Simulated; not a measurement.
## WO3 (P6/mmm): converging the G0W0 gap

How do accuracy and time trade against each other in G0W0 on WO3 (P6/mmm)?

Main program and level: unnamed code; G0W0 on LDA, plane waves, PAW.

### 1. The starting structure

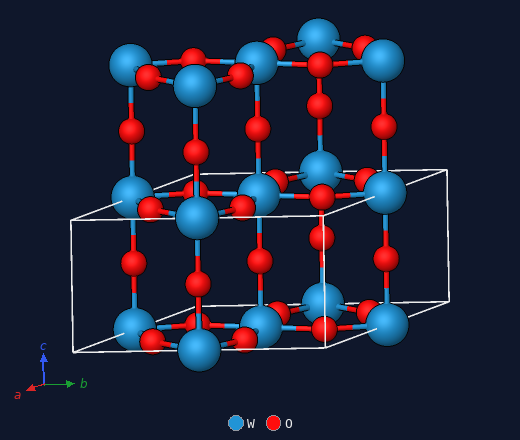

Start, viewed slightly off an axis; tungsten blue, oxygen red. 1×1×2 cells are drawn. Some periodic images of atoms are drawn too.

As a file:

```cif
data_structure
_symmetry_space_group_name_H-M 'P6/mmm'
_symmetry_Int_Tables_number 191
_cell_length_a 7.2980
_cell_length_b 7.2980
_cell_length_c 3.8990
_cell_angle_alpha 90.000
_cell_angle_beta 90.000
_cell_angle_gamma 120.000
_cell_volume 179.84
loop_
_atom_site_label
_atom_site_type_symbol
_atom_site_symmetry_multiplicity
_atom_site_Wyckoff_symbol
_atom_site_fract_x
_atom_site_fract_y
_atom_site_fract_z
_atom_site_occupancy
W1 W 3 f 0.50000 0.00000 0.00000 1
O1 O 3 g 0.50000 0.00000 0.50000 1
O2 O 6 l 0.21200 0.42400 0.00000 1
```

The cell and positions come from the Crystallography Open Database and are kept as given unless a step says otherwise. Spin-orbit coupling is left out unless a step names it.

### 2. 605 empty bands, screening to 130 eV

G0W0 replaces the xc potential by the self-energy, built once from these orbitals. Only a window of levels is corrected, while the sums run over the empty bands that the input names. This step takes hard PAW files.

File input.yaml:

```yaml
crystal:
  lattice:
    - [7.298, 0.0, 0.0]
    - [-3.649, 6.3202533968, 0.0]
    - [0.0, 0.0, 3.899]
  atoms:
    - { symbol: W, position: [0.5, 0.0, 0.0] }
    - { symbol: W, position: [0.5, 0.5, 0.0] }
    - { symbol: W, position: [0.0, 0.5, 0.0] }
    - { symbol: O, position: [0.5, 0.0, 0.5] }
    - { symbol: O, position: [0.5, 0.5, 0.5] }
    - { symbol: O, position: [0.0, 0.5, 0.5] }
    - { symbol: O, position: [0.212, 0.424, 0.0] }
    - { symbol: O, position: [0.788, 0.212, 0.0] }
    - { symbol: O, position: [0.576, 0.788, 0.0] }
    - { symbol: O, position: [0.788, 0.576, 0.0] }
    - { symbol: O, position: [0.212, 0.788, 0.0] }
    - { symbol: O, position: [0.424, 0.212, 0.0] }
kpoints:
  mp_grid: { grid: [6, 6, 6] }
hamiltonian:
  xc: lda
  pseudopotentials: { kind: paw, source: dft }
scf:
  occupations: { method: fixed }
gw:
  n_empty_bands: 605
  ecut_chi: 130.0
  qp_bands: [v4, c4]
  qp_kpoints: band_edges
  screening: { model: contour_deformation }
```

Command:

```console
dft run input.yaml --threads 16 --pin off --max-ram 82944MiB --backend cuda --events-out ev --progress --plain --runs-dir out --devices 1 --max-vram 78GiB
```

Numbers of over 12 decimals in the logs are rounded to 6 here.

The program printed:

```text
GPUs: using 1 of 1 available (devices: 1).
Engine: dft, aarch64-unknown-linux-gnu
Pseudopotentials: kind: paw
Pseudopotential: W, paw, valence charge 28, recommended cutoff 760 eV (normal), W.paw
Pseudopotential: O, paw, valence charge 6, recommended cutoff 930 eV (normal), O.paw
Functional definition: SPW92
  exchange = slater_x
  correlation = pw_c
[...]
Crystal: 12 atoms, lattice volume = 179.842 Å³
Basis set: ecut = 930 eV, 11599 PW (Γ)
Bands: 83, of which v1, the nominal top of the filled ones, is band 69 counted from 1 (68 counted from 0)
Symmetry: 24 space group operations
Space group: P6/mmm (ITA 191), of the structure as read, at distance tolerance 5.6e-5 Å
k-points: 28 of 216
Non-local potential: W, projectors of the file, l = 0: 3, l = 1: 3, l = 2: 2, l = 3: 3
Non-local potential: O, projectors of the file, l = 0: 2, l = 1: 2, l = 2: 1
PAW form: soft (Blöchl's): semilocal exchange-correlation on the pseudo side does not see the compensation charge
PAW frozen core: W, regenerated for the run's functional, and the local potential with it (the file was generated under x = pbe(κ = 0.804, μ = 0.219515), c = pbe(β = 0.066725))
PAW frozen core: O, regenerated for the run's functional, and the local potential with it (the file was generated under x = pbe(κ = 0.804, μ = 0.219515), c = pbe(β = 0.066725))
PAW one-centre angular grid: W, 590 points (default); XC on 64 Gauss nodes
PAW one-centre angular grid: O, 110 points (default); XC on 64 Gauss nodes
Initial density: superposition of atomic densities (chi_scale 0.1, normalization cell, long waves kept (reshape's long-wave potential 0.09 eV rms))
Initial wavefunctions: pseudopotential atomic-orbital guess
[...]
Functional: x = slater, c = lda
SCF iter   1: F=—  HF=-57878.243855 eV  |F-HF|=—  |Δ(HF+E_count)|=         —  Δρ=9.39e-2  dr2=1.30e1  ethr=3.10e-3  ⟨swp⟩=4.9  Hψ=8677  notcnv=0  defer=309
preconditioner: auto → Resta (q_TF=auto, 2.610 Å⁻¹)  ε∞=3.1  [insulator: Δε(μ)=1.739 eV  Ē_g=20.548 eV  n_scr=56 (ndim 8)  ℏωp=29.6 eV  f_vac=0.250  ε∞_Penn≈3.1]
SCF iter   2: F=—  HF=-57875.689428 eV  |F-HF|=—  |Δ(HF+E_count)|=    2.55e0  Δρ=5.10e-2  dr2=3.20e0  ethr=3.10e-3  ⟨swp⟩=3.0  Hψ=4010  notcnv=0  defer=306
SCF iter   3: F=—  HF=-57875.132183 eV  |F-HF|=—  |Δ(HF+E_count)|=   5.57e-1  Δρ=2.10e-2  dr2=5.59e-1  ethr=2.32e-3  ⟨swp⟩=2.8  Hψ=3324  notcnv=0  defer=305
SCF iter   4: F=—  HF=-57875.001930 eV  |F-HF|=—  |Δ(HF+E_count)|=   1.30e-1  Δρ=8.12e-3  dr2=8.55e-2  ethr=4.05e-4  ⟨swp⟩=2.0  Hψ=3730  notcnv=0  defer=329
SCF iter   5: F=—  HF=-57874.981915 eV  |F-HF|=—  |Δ(HF+E_count)|=   2.00e-2  Δρ=2.52e-3  dr2=1.33e-2  ethr=6.20e-5  ⟨swp⟩=2.0  Hψ=3815  notcnv=0  defer=330
SCF iter   6: F=—  HF=-57874.982255 eV  |F-HF|=—  |Δ(HF+E_count)|=   3.39e-4  Δρ=1.31e-3  dr2=3.76e-3  ethr=9.61e-6  ⟨swp⟩=2.0  Hψ=3214  notcnv=0  defer=332
[...]
SCF iter   8: F=—  HF=-57874.984111 eV  |F-HF|=—  |Δ(HF+E_count)|=   6.86e-4  Δρ=1.16e-4  dr2=4.24e-5  ethr=3.72e-7  ⟨swp⟩=2.0  Hψ=3162  notcnv=0  defer=152
SCF iter   9: F=—  HF=-57874.984239 eV  |F-HF|=—  |Δ(HF+E_count)|=   1.28e-4  Δρ=2.30e-5  dr2=1.69e-6  ethr=3.07e-8  ⟨swp⟩=2.0  Hψ=3213  notcnv=0  defer=140
SCF iter  10: F=-57874.984248 eV  HF=-57874.984248 eV  |F-HF|=3.09e-7  |Δ(HF+E_count)|=   8.74e-6  Δρ=6.59e-6  dr2=8.81e-8  ethr=7.25e-11  ⟨swp⟩=11.2  Hψ=11216  notcnv=0
SCF 1 converged in 10 iterations: F = -57874.984248 eV  dr2 = 8.81e-8
  greatest PAW one-centre occupation: 0.998 electrons in one spin orbital (limit 2), on the W atom at site 2 (counted from 0), in its partial waves of l = 3
[...]
NSCF: frozen V_eff on 28 k-points, pencils in batches of 32, up to order 332
the band table was solved once the SCF had ended and its energy, with any forces and stress, was formed, with the checks that follow a solve (9716 applications of the Hamiltonian). They found nothing against the state; the energy, forces and stress were not computed again (output.eigenvalues in the input reference)
concurrent solve slots: 14 of 16 are kept, ahead of what memory takes: no pass of the eigensolver takes more rounds on 14
[...]
NSCF: frozen V_eff on 28 k-points
G₀W₀ screening: q 1/28
[... further progress lines ...]
SCF converged after 10 iterations
[...]
18    73      9.1902   -17.1453    -4.5462   -22.4935  0.6988    10.0180     9.9922  root
    19    66      4.9113   -25.1384     4.6671   -20.3901  0.6657     4.8299     4.8301  root
    19    67      5.7041   -25.9112     4.6818   -21.1769  0.6756     5.6516     5.6517  root
    19    68      5.8791   -26.0878     4.6845   -21.3600  0.6770     5.8358     5.8358  root
    19    69      5.8936   -26.1118     4.6863   -21.3834  0.6768     5.8514     5.8515  root
    19    70      8.5561   -17.2249    -4.1835   -22.2504  0.7270     9.4201     9.3980  root
    19    71      8.9730   -17.1321    -4.5577   -22.5542  0.7196     9.8649     9.8375  root
    19    72      9.7689   -17.3128    -4.8564   -22.9836  0.6842    10.6077    10.5834  root
    19    73      9.8201   -17.3542    -4.9176   -23.0890  0.6829    10.6618    10.6372  root
    20    66      4.7393   -24.9933     4.7620   -20.1534  0.6550     4.6611     4.6613  root
    20    67      4.8673   -25.3652     4.6092   -20.6923  0.6627     4.8035     4.8037  root
    20    68      4.9922   -25.6227     4.6012   -20.9336  0.6772     4.9040     4.9043  root
    20    69      5.2078   -25.8328     4.6028   -21.1606  0.6773     5.1381     5.1383  root
    20    70      6.9350   -16.3153    -3.8175   -20.8786  0.7497     7.6939     7.6807  root
    20    71      7.7219   -16.7665    -3.8848   -21.4153  0.7334     8.5027     8.4860  root
    20    72      8.4790   -16.6908    -4.2364   -21.7543  0.7315     9.3271     9.3062  root
    20    73      8.5778   -16.9429    -4.2478   -21.9849  0.7157     9.3952     9.3721  root
    22    66      5.3246   -25.5696     4.6794   -20.8253  0.6703     5.2596     5.2597  root
    22    67      5.3532   -25.6317     4.6631   -20.9067  0.6718     5.2912     5.2913  root
    22    68      5.5542   -25.7675     4.6985   -21.0116  0.6726     5.4967     5.4969  root
    22    69      5.6378   -25.7899     4.7098   -21.0231  0.6731     5.5808     5.5809  root
    22    70      8.5124   -16.7586    -4.2737   -21.8650  0.7304     9.3665     9.3451  root
    22    71      9.1476   -17.0717    -4.5123   -22.3826  0.7000     9.9716     9.9462  root
    22    72      9.3803   -16.6882    -4.8022   -22.2947  0.6992    10.2120    10.1845  root
[...]
27    66      5.1217   -25.3901     4.6426   -20.6784  0.6695     5.0524     5.0526  root
    27    67      5.6516   -25.8376     4.6859   -21.0954  0.6744     5.5952     5.5954  root
    27    68      5.7412   -25.9629     4.6750   -21.2394  0.6759     5.6926     5.6928  root
    27    69      5.7412   -25.9629     4.6750   -21.2394  0.6759     5.6926     5.6928  root
    27    70      8.4361   -16.4589    -4.3457   -21.6361  0.7339     9.2885     9.2676  root
    27    71      9.9355   -16.9328    -5.0789   -22.8207  0.6842    10.7724    10.7445  root
    27    72      9.9355   -16.9328    -5.0789   -22.8207  0.6842    10.7724    10.7445  root
    27    73      9.9634   -16.9459    -5.2382   -23.0383  0.6909    10.8518    10.8177  root
```

Run time: 4 min. Hardware: 1 × NVIDIA GB200 (shared by 2 runs) with 16 threads of Arm Neoverse V2, shared host; peak memory 7.6 GiB.

This step gave:

- bands summed: 674
- RPA ε∞ on this mesh (eigenvalues): 7.315, 7.315, 10.93
- plane waves in the screening matrix: 607
- q-points in the mesh: 216
- G0W0 gap on the mesh: 1.317 eV
- k of the valence top: 0, 0, -0.5
- k of the conduction bottom: 0, 0, 0
- starting gap on the mesh: 0.5204 eV
- Z at the valence top: 0.6773
- Z at the conduction bottom: 0.7611
- least direct G0W0 gap on the computed points: 2.222 eV

The gap on the mesh goes from 0.52 eV to 1.32 eV, a correction of +0.80 eV. Between the two edge states, bare exchange in place of the xc potential would open the gap by 9.55 eV, and correlation takes back 8.76 eV.

### 3. 1242 empty bands, screening to 210 eV

Bands and screening cutoff are moved together, since each hides the error of the other.

Changes to input.yaml since step 2:

```diff
@@ -26,4 +26,4 @@
 gw:
-  n_empty_bands: 605
-  ecut_chi: 130.0
+  n_empty_bands: 1242
+  ecut_chi: 210.0
   qp_bands: [v4, c4]
```

The program printed:

```text
GPUs: using 1 of 1 available (devices: 1).
[...]
Crystal: 12 atoms, lattice volume = 179.842 Å³
Basis set: ecut = 930 eV, 11599 PW (Γ)
Bands: 83, of which v1, the nominal top of the filled ones, is band 69 counted from 1 (68 counted from 0)
Symmetry: 24 space group operations
[...]
k-points: 28 of 216
[...]
SCF iter   1: F=—  HF=-57878.243855 eV  |F-HF|=—  |Δ(HF+E_count)|=         —  Δρ=9.39e-2  dr2=1.30e1  ethr=3.10e-3  ⟨swp⟩=4.9  Hψ=8677  notcnv=0  defer=309
[...]
SCF iter   6: F=—  HF=-57874.982255 eV  |F-HF|=—  |Δ(HF+E_count)|=   3.39e-4  Δρ=1.31e-3  dr2=3.76e-3  ethr=9.61e-6  ⟨swp⟩=2.0  Hψ=3214  notcnv=0  defer=332
[...]
SCF iter   8: F=—  HF=-57874.984111 eV  |F-HF|=—  |Δ(HF+E_count)|=   6.86e-4  Δρ=1.16e-4  dr2=4.24e-5  ethr=3.72e-7  ⟨swp⟩=2.0  Hψ=3162  notcnv=0  defer=152
[...]
SCF iter  10: F=-57874.984248 eV  HF=-57874.984248 eV  |F-HF|=3.09e-7  |Δ(HF+E_count)|=   8.74e-6  Δρ=6.59e-6  dr2=8.81e-8  ethr=7.25e-11  ⟨swp⟩=11.2  Hψ=11216  notcnv=0
SCF 1 converged in 10 iterations: F = -57874.984248 eV  dr2 = 8.81e-8
[...]
NSCF: frozen V_eff on 28 k-points, pencils in batches of 32, up to order 332
[...]
NSCF: frozen V_eff on 28 k-points
G₀W₀ screening: q 1/28
[... further progress lines ...]
SCF converged after 10 iterations
[...]
18    73      9.1902   -17.1453    -4.7657   -22.4935  0.6953     9.7855     9.7727  root
    19    66      4.9113   -25.1384     4.4611   -20.3901  0.6608     4.6207     4.6241  root
    19    67      5.7041   -25.9112     4.4500   -21.1769  0.6708     5.4172     5.4199  root
    19    68      5.8791   -26.0878     4.4470   -21.3600  0.6722     5.5958     5.5983  root
    19    69      5.8936   -26.1118     4.4486   -21.3834  0.6719     5.6112     5.6137  root
    19    70      8.5561   -17.2249    -4.4056   -22.2504  0.7240     9.1869     9.1758  root
    19    71      8.9730   -17.1321    -4.7787   -22.5542  0.7165     9.6303     9.6165  root
    19    72      9.7689   -17.3128    -5.0838   -22.9836  0.6804    10.3682    10.3559  root
[...]
27    70      8.4361   -16.4589    -4.5562   -21.6361  0.7310     9.0676     9.0571  root
    27    71      9.9355   -16.9328    -5.2996   -22.8207  0.6802    10.5373    10.5237  root
    27    72      9.9355   -16.9328    -5.2996   -22.8207  0.6802    10.5373    10.5237  root
    27    73      9.9634   -16.9459    -5.4590   -23.0383  0.6877    10.6148    10.5969  root
```

The job ended after 15 min (1 × NVIDIA GB200 (shared by 2 runs) with 16 threads; peak memory 17 GiB).

Numbers from this step:

```yaml
bands_summed: 1311
rpa_eps_infinity_on_this_mesh_eigenvalues: 7.298, 7.298, 10.91
plane_waves_in_the_screening_matrix: 1275
q_points_in_the_mesh: 216
g0w0_gap_on_the_mesh: 1.374 eV
k_of_the_valence_top: 0, 0, -0.5
k_of_the_conduction_bottom: 0, 0, 0
starting_gap_on_the_mesh: 0.5204 eV
z_at_the_valence_top: 0.6724
z_at_the_conduction_bottom: 0.7590
least_direct_g0w0_gap_on_the_computed_points: 2.262 eV
```

Against the run with 6×6×6 mesh, 605 empty bands, screening to 130 eV, hard PAW files, the gap moves by +0.06 eV.

### 4. Side by side

Times are wall times on 1 × NVIDIA GB200 (shared by 2 runs) with 16 threads of Arm Neoverse V2, shared host, good to a factor of about two.

| mesh | files | frequency | bands summed | cutoff (eV) | start (eV) | G0W0 (eV) | time | host memory (GiB) |
| --- | --- | --- | --- | --- | --- | --- | --- | --- |
| 6×6×6 | hard PAW | contour deformation | 674 | 130 | 0.520 | 1.317 | 4 min | 7.6 |
| 6×6×6 | hard PAW | contour deformation | 1311 | 210 | 0.520 | 1.374 | 15 min | 17 |

The parts of the quasiparticle energy at the two band edges (eV; QP = start + Σx + Σc − Vxc):

| run | edge | start | Σx | Σc | Vxc | Z | QP |
| --- | --- | --- | --- | --- | --- | --- | --- |
| 674 bands | valence top | 5.96 | -26.18 | 4.69 | -21.45 | 0.68 | 5.92 |
| 674 bands | conduction bottom | 6.48 | -15.60 | -4.07 | -20.43 | 0.76 | 7.24 |
| 1311 bands | valence top | 5.96 | -26.18 | 4.45 | -21.45 | 0.67 | 5.68 |
| 1311 bands | conduction bottom | 6.48 | -15.60 | -4.25 | -20.43 | 0.76 | 7.05 |

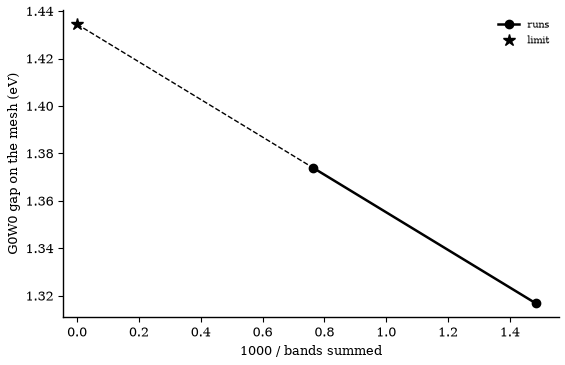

The gap against one over the number of bands; the dashed line carries the two highest rungs to the limit.

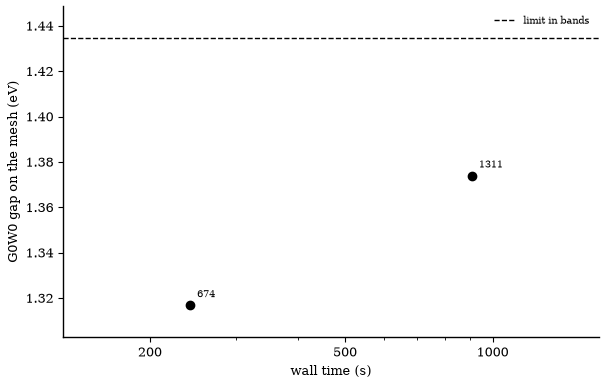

Result against wall time.

### 5. Summary of results

* 674 bands, 130 eV: 1.317 eV
* 1311 bands, 210 eV: 1.374 eV
* estimated limit in bands and cutoff: 1.43 eV
* mesh and start: 6×6×6, LDA

In words: A line in one over the bands through the two rungs gives 1.43 eV, +0.06 eV from the top rung; with two points alone it is an unchecked estimate. The rungs stand 0.12 eV (674 bands) and 0.06 eV (1311 bands) from it. From 674 to 1311 bands the gap moves by +0.06 eV while the time grows 3.8-fold. Σc changes by −0.24 eV at the valence top and −0.18 eV at the conduction bottom, so the levels themselves move more than the gap between them. Gaps are over the mesh's points; an edge off the mesh would be missed. The 6×6×6 mesh is coarse for this cell (its supercell is 23 Å along the shortest edge). The RPA ε∞ on it, from the LDA start, is 7.30 and 10.91; such meshes misread the long-range screening, most where the gap is narrow. The many-body steps are scalar-relativistic: spin-orbit coupling is not in them.

[Paths, hosts, dates, memory and timing lines, banners, echoed tables and standing remarks are left out of the program output.]

[Logs are printed without paths, hosts, clocks, repeated set-up lines and the standing remarks that a program may print on its own settings, such as how far it seeks lower states.]

[Runs of the session that timed out or met a known fault of the program may be left out.]

[Cells called generated may have been cut or substituted from an entry of the Crystallography Open Database or the Materials Project.]

[Hosts, paths, dates, database ids (printed as entryN), source tags and the programs' standing remarks are cut or masked in the printed files.]
